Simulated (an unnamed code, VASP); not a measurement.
# Sr (Strontium) in two plane-wave programs, part 2 of 2

Aim: how closely do two programs agree when they are given the same cell, functional and k mesh?

VASP 6.6.1 and the unnamed code.

So far. Step 2 (VASP: single point, PBE): The run ends at a pressure of -0.30 GPa. Step 3 (unnamed code: single point, PBE): The run ends at a pressure of -0.29 GPa.

## 5. VASP: band structure, PBE

Level of this step: PBE; plane waves and PAW (Sr_sv) (VASP).

Levels along a path test the potential and the projectors away from the mesh points. The cell compared in this pair holds 58.57 Å³, against 56.32 Å³ for the pair before.

Input file INCAR:

```
SYSTEM = Sr
PREC = Accurate
ENCUT = 400
EDIFF = 1E-06
NELM = 100
ISMEAR = -1
SIGMA = 0.05
LREAL = .FALSE.
ALGO = Normal
GGA = PE
NBANDS = 16
LORBIT = 11
LWAVE = .FALSE.
LCHARG = .FALSE.
KPAR = 2
```

Input file POSCAR:

```
Sr
1.0
    0.0000000000      3.0823855122      3.0823855122
    3.0823855122      0.0000000000      3.0823855122
    3.0823855122      3.0823855122      0.0000000000
Sr
1
Direct
    0.0000000000      0.0000000000      0.0000000000
```

Input file KPOINTS:

```
Automatic mesh
0
Gamma
11 11 11
0 0 0
```

Input file KPOINTS_OPT:

```
Line mode
16
Line-mode
Reciprocal
  0.00000000   0.00000000   0.00000000 GAMMA
  0.50000000   0.00000000   0.50000000 X

  0.50000000   0.00000000   0.50000000 X
  0.50000000   0.25000000   0.75000000 W

  0.50000000   0.25000000   0.75000000 W
  0.37500000   0.37500000   0.75000000 K

  0.37500000   0.37500000   0.75000000 K
  0.00000000   0.00000000   0.00000000 GAMMA

  0.00000000   0.00000000   0.00000000 GAMMA
  0.50000000   0.50000000   0.50000000 L

  0.50000000   0.50000000   0.50000000 L
  0.62500000   0.25000000   0.62500000 U

  0.62500000   0.25000000   0.62500000 U
  0.50000000   0.25000000   0.75000000 W

  0.50000000   0.25000000   0.75000000 W
  0.50000000   0.50000000   0.50000000 L

  0.50000000   0.50000000   0.50000000 L
  0.37500000   0.37500000   0.75000000 K

  0.62500000   0.25000000   0.62500000 U
  0.50000000   0.00000000   0.50000000 X
```

PAW data sets: Sr_sv (PBE family, release 64).

On the command line:

```
mpirun -np 2 vasp_std
```

Numbers of over 12 decimals in the logs are rounded to 6 here.

The program printed:

```text
[... set-up lines as in an earlier step ...]
 entering main loop
       N       E                     dE             d eps       ncg     rms          rms(c)
DAV:   1     0.275334179320E+02    0.27533E+02   -0.38817E+03  1808   0.437E+02
DAV:   2    -0.485462774153E+00   -0.28019E+02   -0.27317E+02  2416   0.107E+02
DAV:   3    -0.161087621555E+01   -0.11254E+01   -0.11173E+01  2472   0.145E+01
DAV:   4    -0.163159175535E+01   -0.20716E-01   -0.20701E-01  2384   0.167E+00
[...]
DAV:   9    -0.163482701305E+01   -0.22778E-04   -0.16781E-05  2000   0.243E-02    0.250E-02
DAV:  10    -0.163483797960E+01   -0.10967E-04   -0.50122E-06  2520   0.116E-02    0.283E-03
DAV:  11    -0.163483766292E+01    0.31668E-06   -0.22621E-07  1184   0.254E-03
   1 F= -.16348377E+01 E0= -.16290568E+01  d E =-.115618E-01
 Start KPOINTS_OPT (optional k-point list driver)
k-point batch [1-56\160]
       N       E                     dE             ncg
DAV:   1    -0.803125501651E+04   -0.21939E+05     1800
DAV:   2    -0.966372821799E+04   -0.16325E+04     2472
DAV:   3    -0.972614214951E+04   -0.62414E+02     2456
DAV:   4    -0.972720085095E+04   -0.10587E+01     2224
DAV:   5    -0.972721261434E+04   -0.11763E-01     2432
DAV:   6    -0.972721271978E+04   -0.10544E-03     2248
DAV:   7    -0.972721272243E+04   -0.26518E-05     1712
DAV:   8    -0.972721272253E+04   -0.10221E-06     1312
[...]
k-point batch [113-160\160]
       N       E                     dE             ncg
DAV:   1    -0.449422216525E+04   -0.20363E+05     1544
DAV:   2    -0.592478889628E+04   -0.14306E+04     2136
DAV:   3    -0.597417259314E+04   -0.49384E+02     2032
DAV:   4    -0.597558011728E+04   -0.14075E+01     2168
DAV:   5    -0.597559411087E+04   -0.13994E-01     2040
DAV:   6    -0.597559424300E+04   -0.13213E-03     2096
DAV:   7    -0.597559424562E+04   -0.26159E-05     1520
DAV:   8    -0.597559424570E+04   -0.85651E-07     1376
```

Hardware: 2 MPI ranks of AMD EPYC 7R43 (Zen 3), shared host.

Parts of OUTCAR (step 5):

```text
  Total       -0.2577620     -0.2577620     -0.2577620      0.0000000      0.0000000     -0.0000000
  in kB       -7.0508047     -7.0508047     -7.0508047      0.0000000      0.0000000     -0.0000000
  external PRESSURE =      -7.0508047 kB  Pullay stress =       0.0000000 kB

 POSITION                                       TOTAL-FORCE (eV/Angst)
 -----------------------------------------------------------------------------------
      0.00000      0.00000      0.00000         0.000000      0.000000      0.000000
 -----------------------------------------------------------------------------------
    total drift:                               -0.000000     -0.000000     -0.000000

  FREE ENERGIE OF THE ION-ELECTRON SYSTEM (eV)
  ---------------------------------------------------
  free  energy   TOTEN  =        -1.6348376629 eV

  energy  without entropy=       -1.6232758725  energy(sigma->0) =       -1.62905677

[... 3 further parts left out ...]
[key lines of the parts left out:]
E-fermi :   1.3666
```

The run ends at a pressure of -0.71 GPa.

## 6. The unnamed code: band structure, PBE

The same cell, functional, mesh and smearing now go to the unnamed code, which takes its cutoff from its data sets.

The cell comes out of the VASP series on this material, whose earlier steps may have relaxed, scaled or displaced it; both programs get it as it stands.

Input file input.yaml:

```yaml
crystal:
  lattice:
    - [0.0, 3.0823855122, 3.0823855122]
    - [3.0823855122, 0.0, 3.0823855122]
    - [3.0823855122, 3.0823855122, 0.0]
  atoms:
    - { symbol: Sr, position: [0.0, 0.0, 0.0] }
hamiltonian:
  xc: pbe
  pseudopotentials: { kind: paw }
kpoints:
  mp_grid: { grid: [11, 11, 11] }
  band_path:
    path:
      - [0.0, 0.0, 0.0]
      - [0.16667, 0.0, 0.16667]
      - [0.33333, 0.0, 0.33333]
      - [0.5, 0.0, 0.5]
      - [0.5, 0.08333, 0.58333]
      - [0.5, 0.18333, 0.68333]
      - [0.5, 0.25, 0.75]
      - [0.45, 0.3, 0.75]
      - [0.40833, 0.34167, 0.75]
      - [0.35, 0.35, 0.7]
      - [0.225, 0.225, 0.45]
      - [0.075, 0.075, 0.15]
      - [0.03333, 0.03333, 0.03333]
      - [0.23333, 0.23333, 0.23333]
      - [0.4, 0.4, 0.4]
      - [0.51667, 0.46667, 0.51667]
      - [0.55833, 0.38333, 0.55833]
      - [0.60833, 0.28333, 0.60833]
      - [0.60833, 0.25, 0.64167]
      - [0.55833, 0.25, 0.69167]
      - [0.51667, 0.25, 0.73333]
      - [0.5, 0.3, 0.7]
      - [0.5, 0.38333, 0.61667]
      - [0.5, 0.48333, 0.51667]
      - [0.475, 0.475, 0.55]
      - [0.425, 0.425, 0.65]
      - [0.38333, 0.38333, 0.73333]
      - [0.59167, 0.18333, 0.59167]
      - [0.55, 0.1, 0.55]
      - [0.5, 0.0, 0.5]
    npoints: 1
scf:
  occupations: { method: fermi_dirac, width: 0.05 }
  n_extra_bands: 6
output:
  forces: true
  stress: true
  eigenvalues: true
```

On the command line:

```
dft run input.yaml --threads 2 --pin off --max-ram 4608MiB --backend cpu --events-out ev --progress --plain --runs-dir out
```

The program printed:

```text
[...]
Crystal: 1 atoms, lattice volume = 58.572 Å³
Basis set: ecut = 420 eV, 1139 PW (Γ), exchange–correlation on 60×60×60 points (8 copies of the dense FFT grid, shifted against one another)
Bands: 11, of which v1, the nominal top of the filled ones, is band 5 counted from 1 (4 counted from 0)
Symmetry: 48 space group operations
[...]
k-points: 56 of 1331
[...]
k-point 0: bands = [... 1 lower, -13.9687, -13.9687, -13.9687, 1.0988, 6.9271, 6.9271, 6.9271, 8.2969, ... 2 higher]
  k-point 1: bands = [... 1 lower, -13.9814, -13.9705, -13.9705, 1.2240, 6.7316, 6.9847, 6.9847, 8.2210, ... 2 higher]
  k-point 2: bands = [... 1 lower, -14.0150, -13.9751, -13.9751, 1.5865, 6.2784, 7.0829, 7.0829, 8.1366, ... 2 higher]
  k-point 55: bands = [... 1 lower, -14.0759, -14.0674, -14.0239, 4.7269, 5.1297, 5.2892, 6.9004, 9.2701, ... 2 higher]
[key lines of the parts left out:]
SCF converged after 6 iterations
Free energy (F): -3544.219036 eV
Fermi energy:    4.639827 eV
P = ⅓ Tr σ = -0.6912 GPa (-6.912 kbar)
```

Elapsed: 2.5 s, on 2 threads of Arm Neoverse N1, shared host; peak memory 0.29 GiB.

## 7. Differences

Compared:

| quantity | unnamed code | VASP | difference |
| --- | --- | --- | --- |
| pressure (GPa) | -0.69 | -0.71 | +0.01 |

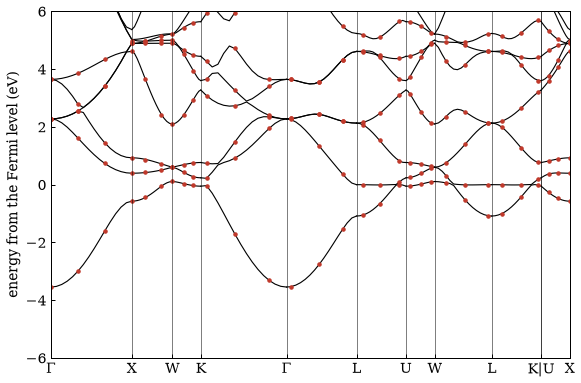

Bands from VASP (lines) and levels from the unnamed code (dots). Dots without a line are higher empty bands that the VASP plot leaves out.

Levels from 3 eV below to 2 eV above the Fermi level differ by 4 meV r.m.s. and 8 meV at most; each VASP level is matched to the nearest of the unnamed code, which flatters the figure a little.

## 8. What moves the difference

An all-electron run, which needs no data sets, serves as referee.

| run | r.m.s. difference of levels near the Fermi level (meV) |
| --- | --- |
| as above | 3.6 |
| unnamed code's all-electron LAPW method | 3.6 |

The further unnamed-code run took 4.4 s on 2 threads of Arm Neoverse N1, shared host.

## 9. Results

| Item | Value |
| --- | --- |
| difference in pressure (single point, PBE) | 0.013 GPa |
| r.m.s. difference of levels near the Fermi level (band structure, PBE) | 3.6 meV |

**Reading.** The r.m.s. difference of levels near the Fermi level is 3.6 meV (band structure, PBE), within the 80 meV picked in this series as the mark of a large difference. For band structure, PBE: no further run halves the r.m.s. difference of levels near the Fermi level; only the unnamed code's side was varied. The all-electron run, which needs no data set, lies 3.6 meV from VASP, against 3.6 for the unnamed code's PAW result. How closely two codes agree says nothing of how well the functional describes the real material.

[Lines on the potential files, build, host, timing and source positions are cut from VASP's logs without a mark.]

[Logs are printed without paths, hosts, clocks, repeated set-up lines and the standing remarks that a program may print on its own settings, such as how far it seeks lower states.]

[Hosts, paths, dates, database ids (printed as entryN), source tags and the programs' standing remarks are cut or masked in the printed files.]
